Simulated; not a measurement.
# GaN (P6_3mc): V_N, q = +1, part 2 of 2

How does the lattice of GaN (P6_3mc) respond to V_N at charge +1, and which states lie at the filling edge? The model is a cell of 32 host atoms with 1 N taken out.

Plane-wave PAW DFT, r2SCAN; relaxation and single points of a defect supercell at fixed charge in a uniform background.

So far: The starting structure; Geometry, r2SCAN.

## Step 2: Geometry, r2SCAN (continued)

Level of this step: plane-wave PAW DFT, r2SCAN; relaxation of all atoms of a defect supercell at fixed charge in a uniform background; PAW set soft_1.

Step by step:

| step | energy less that of the first step (eV) | largest force component (eV/Å) |
| --- | --- | --- |
| 1 | 0.0000 | 1.7310 |
| 2 | -0.6225 | 0.8120 |
| 3 | -0.8050 | 0.1067 |
| 4 | -0.8082 | 0.0263 |
| 5 | -0.8084 | 0.0243 |
| 6 | -0.8087 | 0.0124 |

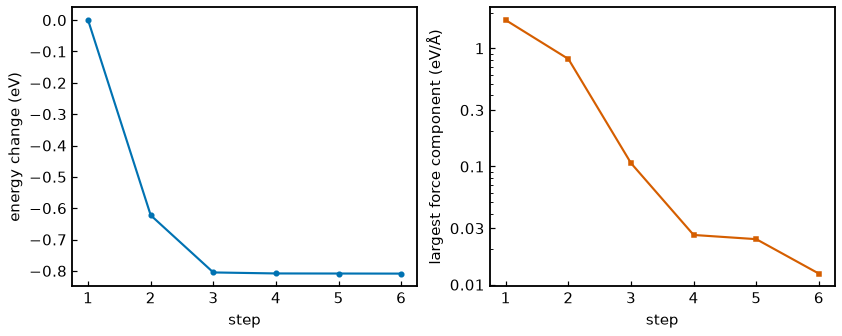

Energy and largest force along the relaxation.

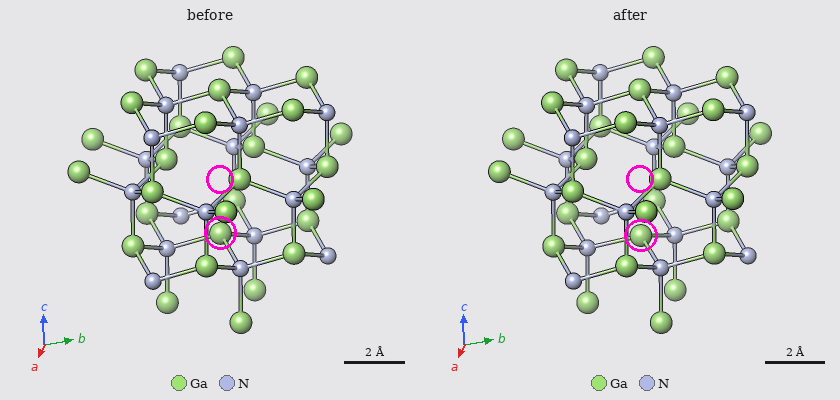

Before and after: the atoms that start within 5 Å of the centre. Ga9, which moves most, is ringed if it is among them. A ring with no atom in it marks the empty centre.

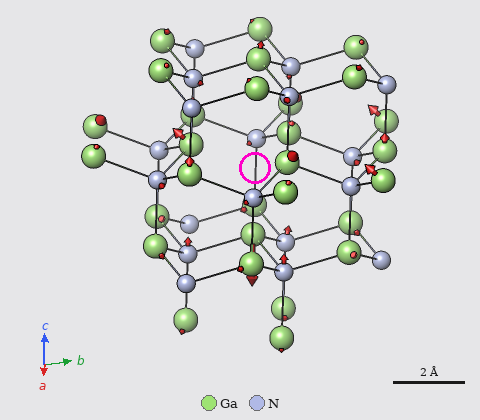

Displacements in the relaxation from the typed sites near the centre, exaggerated, the mean shift taken out; the longest in the cell stands for 0.09 Å. A ring marks the centre wherever it is empty.

The atoms that moved most (Å, from the sites as typed, ahead of the random displacement, the mean shift of all atoms taken out):

| atom | dx | dy | dz | length |
| --- | --- | --- | --- | --- |
| Ga9 | -0.006 | 0.001 | -0.085 | 0.085 |
| Ga25 | 0.024 | 0.011 | 0.019 | 0.033 |
| Ga2 | 0.005 | -0.022 | 0.021 | 0.031 |
| Ga17 | 0.006 | -0.001 | 0.020 | 0.021 |
| N27 | -0.003 | 0.000 | 0.020 | 0.020 |
| N11 | -0.007 | 0.003 | 0.016 | 0.018 |
| N4 | -0.003 | 0.000 | 0.018 | 0.018 |
| Ga12 | -0.004 | 0.002 | 0.016 | 0.016 |

The relaxed structure:

```xyz
31
Lattice="6.3665 0.0000 0.0000 -3.1833 5.5136 0.0000 0.0000 0.0000 10.3677" Properties=species:S:1:pos:R:3 pbc="T T T"
Ga    1.6089    0.9388    2.5739
Ga    0.0155    1.8288    5.1946
N     1.6121    0.9376    4.5307
N     0.0078    1.8507    1.9612
Ga    1.6065    0.9358    7.7710
Ga    0.0102    1.8481   10.3470
N     1.6002    0.9311    9.7210
N     0.0075    1.8586    7.1219
Ga    0.0041    3.6899    2.4973
Ga   -1.5780    4.6101    5.1836
N    -1.5885    4.6109    1.9600
Ga    0.0062    3.6911    7.7816
Ga   -1.5854    4.6094   10.3473
N     0.0091    3.6886    9.7293
N    -1.5788    4.6064    7.1172
Ga    4.7747    0.9366    2.5769
Ga    3.1996    1.8504    5.1943
N     4.7863    0.9341    4.5333
N     3.1925    1.8508    1.9416
Ga    4.7760    0.9363    7.7730
Ga    3.1937    1.8504   10.3529
N     4.7874    0.9295    9.7222
N     3.1917    1.8521    7.1306
Ga    3.1903    3.6777    2.5755
Ga    1.6261    4.6183    5.1934
N     3.1980    3.6820    4.5317
N     1.5988    4.6073    1.9634
Ga    3.1921    3.6835    7.7710
Ga    1.6035    4.6078   10.3489
N     3.1927    3.6900    9.7214
N     1.5929    4.6053    7.1202
```

The largest force component ends at 0.0124 eV/Å, within the tolerance of 0.02 eV/Å. The energy fell by 0.81 eV, counted from the randomly displaced start.

Neighbours of the ideal centre at the end:

| atom | distance (Å) |
| --- | --- |
| Ga10 | 1.943 |
| Ga2 | 1.959 |
| Ga25 | 1.990 |
| Ga9 | 2.043 |
| N8 | 3.157 |
| N4 | 3.160 |
| N15 | 3.162 |
| N18 | 3.164 |
| N26 | 3.169 |
| N31 | 3.171 |
| N11 | 3.171 |
| N27 | 3.173 |
| N3 | 3.177 |

## Step 3: Levels and charges at this geometry

This run also reports how far each state near the gap is spread.

Input file qp1.point/input.yaml:

```yaml
crystal:
  checkpoint: "../qp1.relax.run"
  host: checkpoint
total_charge: 1
basis:
  ecutwfc: 500
  xc_grid: 2
hamiltonian:
  xc: r2scan
  pseudopotentials: { kind: paw, paw: { folder: soft_1 } }
kpoints:
  mp_grid: { grid: [2, 2, 2], shift: [0.5, 0.5, 0.5] }
scf:
  occupations: { method: fermi_dirac, width: 0.01 }
  max_iter: 60
output:
  forces: true
  eigenvalues: true
  charged_corrections:
    epsilon: [5.83, 5.83, 6.02]
    static_epsilon: [10.1, 10.1, 11.19]
    defect_position: [0.333333, 0.666667, 0.437947]
  eigenstates: { localisation: true }
  populations: true
  band_densities: [{ bands: [v1, v1] }, { bands: [c1, c1] }]
  write_density: true
  write_potential: true
  volumetric_format: npy
checkpoint:
  read: "../qp1.relax.run"
  write: "../qp1.point.run"
  compress: false
  write_wavefunctions: false
  write_every: 100000
```

Started as:

```
$ dft run input.yaml --threads 4 --pin off --max-ram 7536MiB --backend cpu --events-out ev --progress --plain --runs-dir out
```

Numbers of over 12 decimals in the logs are rounded to 6 here.

Output:

```text
[...]
crystal.checkpoint: the structure is that of <dir>, a `relax` run, at its step 6: its result, under r2scan at a charge of 1 e; 31 atoms read, 0 with a starting moment; crystal.structure_sha256 for this input is
[...]
Crystal: 31 atoms, lattice volume = 363.931 Å³
Basis set: ecut = 500 eV, 9211 PW (Γ), exchange–correlation on 96×96×160 points (8 copies of the dense FFT grid, shifted against one another)
Bands: 172, of which v1, the nominal top of the filled ones, is band 141 counted from 1 (140 counted from 0)
Symmetry: 1 space group operations
[...]
k-points: 4 of 8 (time reversal used)
[...]
Stability of the state it starts from, as read at its close in the unpolarized treatment: not read negative (Ritz values of 1 − χ₀K, real part plus size of imaginary part, from 1.1 to 1.2, by its mixing steps under no symmetry)
[...]
SCF iter   2: F=-66445.179591 eV  HF=-66445.179591 eV  |F-HF|=3.23e-9  |Δ(HF+E_count)|=   5.57e-9  Δρ=1.22e-6  dr2=3.70e-9  dr2_τ=6.93e-11  ethr=2.99e-12  ⟨swp⟩=6.0  Hψ=3462  notcnv=0
SCF 1 converged in 2 iterations: F = -66445.179591 eV  dr2 = 3.70e-9
[...]
SCF converged after 2 iterations
Free energy (F): -66445.179591 eV
[...]
Internal energy: -66445.179591 eV  (E = F + TS)
E sigma→0 (E₀):  -66445.179591 eV
Fermi energy:    10.549184 eV
[...]
--- Forces (eV/Å), atoms counted from 1 ---
  atom   1  Ga    -0.00041320     0.00598341    -0.00043749
  atom   2  Ga    -0.00382691    -0.00628436    -0.00329476
  [... 1 atom left out ...]
  atom   4  N     -0.00023884     0.00771790     0.01078835
  [... 3 atoms left out ...]
  atom   8  N      0.00154937     0.01007887    -0.01016536
  atom   9  Ga     0.00138693     0.00565478    -0.00891634
  atom  10  Ga    -0.00988131    -0.00846804    -0.00274593
  [... 4 atoms left out ...]
  atom  15  N      0.00063238     0.00313984    -0.00005746
  [... 2 atoms left out ...]
  atom  18  N     -0.00042104    -0.00630490     0.00378732
  [... 6 atoms left out ...]
  atom  25  Ga     0.00576373    -0.00448891     0.00411002
  atom  26  N     -0.00586688    -0.00572729    -0.00056045
  [... 4 atoms left out ...]
  atom  31  N      0.00327196     0.00439705     0.00240040
  max |Σ_I F_I| component: 3.32e-3 eV/Å
[...]
F Makov-Payne    = n/a  (the rows are of the electrons' constant alone; dft place-levels tells what screens the charge)
[...]
--- Band table (eV) ---
[...]
[... further k-points left out ...]
--- Löwdin populations: 31 sites ---
  site symbol       q [e]
     0     Ga     12.1215
     1     Ga     12.2883
  [... 1 atom left out ...]
     3      N      5.7918
  [... 3 atoms left out ...]
     7      N      5.7906
     8     Ga     12.2398
     9     Ga     12.3121
  [... 4 atoms left out ...]
    14      N      5.7904
  [... 2 atoms left out ...]
    17      N      5.7862
  [... 6 atoms left out ...]
    24     Ga     12.2878
    25      N      5.7770
  [... 4 atoms left out ...]
    30      N      5.7907
  spilling = 0.001668 (of n_electrons = 282.000000)
--- Band densities, each state counted as filled ---
  window                                       electrons  max residual (eV)  cut levels
  bands: [v1, v1]                               2.000000             1.9e-9           0
  bands: [c1, c1]                               2.000000             4.4e-5           0
```

It took 8.9 s on 4 threads of Intel Xeon at 2.60GHz (Ice Lake), shared host; peak memory 1.8 GiB; 33 s of CPU time.

States next to the filling edge at the first k-point, on the run's own zero (eigenstates.tsv). The participation number counts the atoms that a state is spread over, of 31; bands count from 0.

| spin | band | energy (eV) | occupation | participation | largest share on | share |
| --- | --- | --- | --- | --- | --- | --- |
| both | 135 | 8.025 | 2.00 | 12.4 | N14 | 0.21 |
| both | 136 | 8.059 | 2.00 | 17.7 | N19 | 0.10 |
| both | 137 | 8.126 | 2.00 | 18.1 | N30 | 0.09 |
| both | 138 | 8.509 | 2.00 | 16.9 | N22 | 0.11 |
| both | 139 | 8.537 | 2.00 | 19.0 | N23 | 0.09 |
| both | 140 | 9.252 | 2.00 | 12.0 | Ga10 | 0.15 |
| both | 141 | 11.846 | 0.00 | 6.8 | Ga25 | 0.26 |
| both | 142 | 12.632 | 0.00 | 7.3 | Ga10 | 0.28 |
| both | 143 | 12.713 | 0.00 | 8.8 | Ga9 | 0.28 |
| both | 144 | 14.277 | 0.00 | 29.0 | N14 | 0.06 |
| both | 145 | 14.822 | 0.00 | 28.9 | Ga25 | 0.05 |

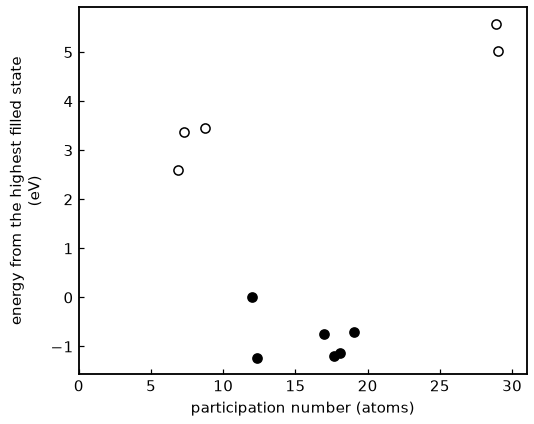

States next to the filling edge at the first k-point: energy against spread. Filled marks are occupied, open marks empty.

Under r2SCAN at the first k-point of a 2×2×2 shifted mesh, the highest filled state is spread over 12 of 31 atoms, and the lowest empty one, 2.59 eV above it, is spread over 7 of 31 atoms.

Valence electrons by atom (Löwdin), nearest atoms first, with the excess over far atoms of the same element, which can also hold differences between inequivalent host sites (the log counts sites from 0):

| atom | distance from the centre (Å) | electrons | excess |
| --- | --- | --- | --- |
| Ga10 | 1.94 | 12.312 | 0.187 |
| Ga2 | 1.96 | 12.288 | 0.163 |
| Ga25 | 1.99 | 12.288 | 0.163 |
| Ga9 | 2.04 | 12.240 | 0.115 |
| N8 | 3.16 | 5.791 | -0.011 |
| N4 | 3.16 | 5.792 | -0.010 |
| N15 | 3.16 | 5.790 | -0.011 |
| N18 | 3.16 | 5.786 | -0.016 |

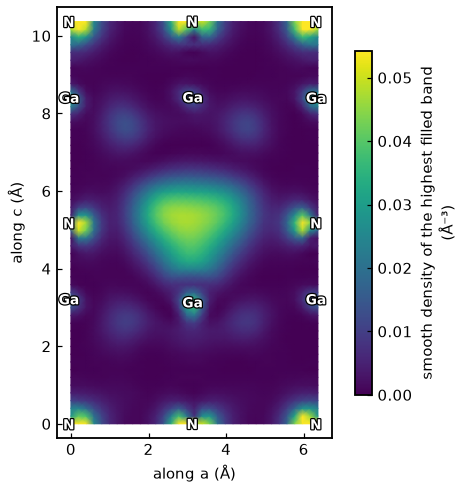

Smooth density of the highest filled band in the ac plane at fractional y = 0.667, through the centre, with atoms of Ga and N within 0.45 Å of it.

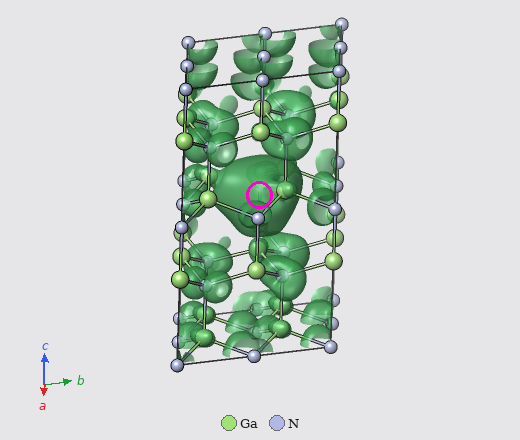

Surface of smooth density of the highest filled band = 0.01 Å⁻³, which holds about 70 % of the integral of its size. A ring marks the centre wherever it is empty. Bonds to atoms that aren't drawn are left out.

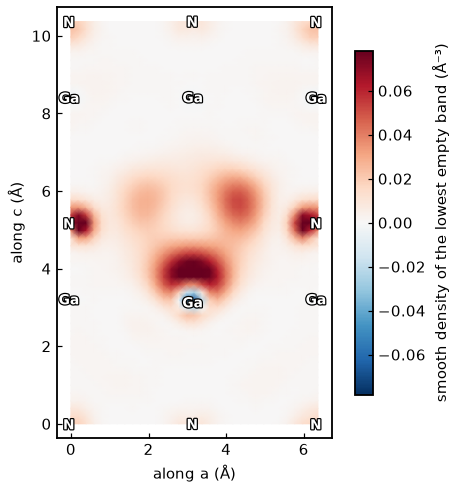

Smooth density of the lowest empty band in the ac plane at fractional y = 0.667, through the centre, with atoms of Ga and N within 0.45 Å of it.

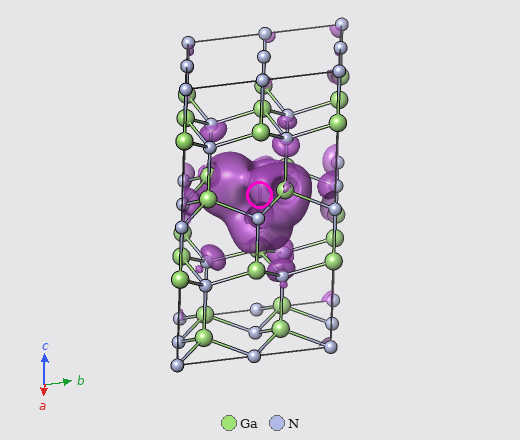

Surfaces of smooth density of the lowest empty band = ±0.023 Å⁻³, which hold about 50 % of the integral of its size. The two colours are the two signs. A ring marks the centre wherever it is empty. Bonds to atoms that aren't drawn are left out.

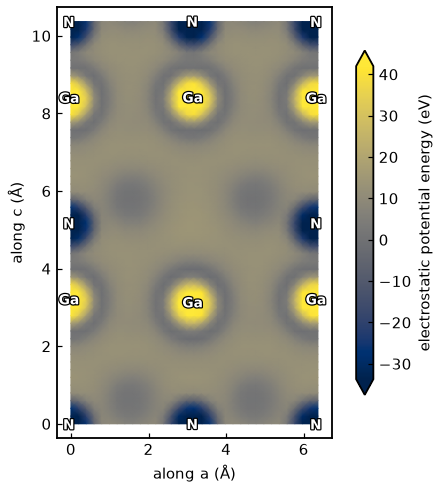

Electrostatic potential energy in the ac plane at fractional y = 0.667, through the centre, with atoms of Ga and N within 0.45 Å of it. With pseudopotentials it is smooth inside the atoms' cores, unlike the true potential.

From the caveats of place-levels on the r2SCAN run of this state at a 2×2×2 shifted mesh, each cut to its opening words:

- charge +1: it parts from the run at its places by a charge that spreads by about 1.2 Å along one vector (1 Å or more is wide), by its potential at epsilon [5.83, 5.83, [...]

## Step 4: Outcome

```yaml
charge: +1
total_moment: none, the run has no spin polarisation
energy_gained_in_the_first_finished_relaxation_of_this_state_as_set_up: 0.81 eV, from the randomly displaced start
largest_displacement_from_the_ideal_sites: 0.09 Å
atoms_nearest_to_the_centre: Ga 1.94, Ga 1.96, Ga 1.99, Ga 2.04, N 3.16, N 3.16, N 3.16, N 3.16, N 3.17, N 3.17, N 3.17, N 3.17, N 3.18 Å
highest_filled_state_at_the_first_k_point: spread over 12 of 31 atoms
lowest_empty_state_at_the_first_k_point: 2.59 eV above it, spread over 7 of 31 atoms
```

What this shows: At charge +1 the cell relaxes by 0.81 eV from its start (a figure that depends in part on that start) in its first finished relaxation; after the last one (r2SCAN) atoms stand up to 0.09 Å from the ideal sites; at the first k-point the highest filled state is spread over 12 of 31 atoms and the lowest empty one lies 2.59 eV above it. place-levels (r2SCAN) holds charge +1 at 0 μB, and puts (+2/+1) at -0.35 eV and (+1/0) at 2.40 eV above the valence top, with a gap of 2.35 eV. The energy fell by 0.809 eV from the randomly displaced start; against the sites as typed, Ga9 ends farthest off, by 0.09 Å, once the mean shift is taken out. Against a neutral run at the same places, place-levels reads the difference in charge as wide (1.23 Å where it is widest against the cell, wide from 0.95 Å); the carrier so read can be that of either run. What this leaves open: the images are only 6.4 Å apart; r2SCAN makes the gap too small and tends to spread out bound carriers.

[Logs are printed without paths, hosts, clocks, repeated set-up lines and the standing remarks that a program may print on its own settings, such as how far it seeks lower states.]

[Hosts, paths, dates, database ids (printed as entryN), source tags and the programs' standing remarks are cut or masked in the printed files.]

[A defect's name tells the site on which it was built; relaxed atoms can leave that site.]

[For some hosts the program warned that the k-mesh of the response run may be too coarse for force constants and the static dielectric constant; such warnings are not shown here.]
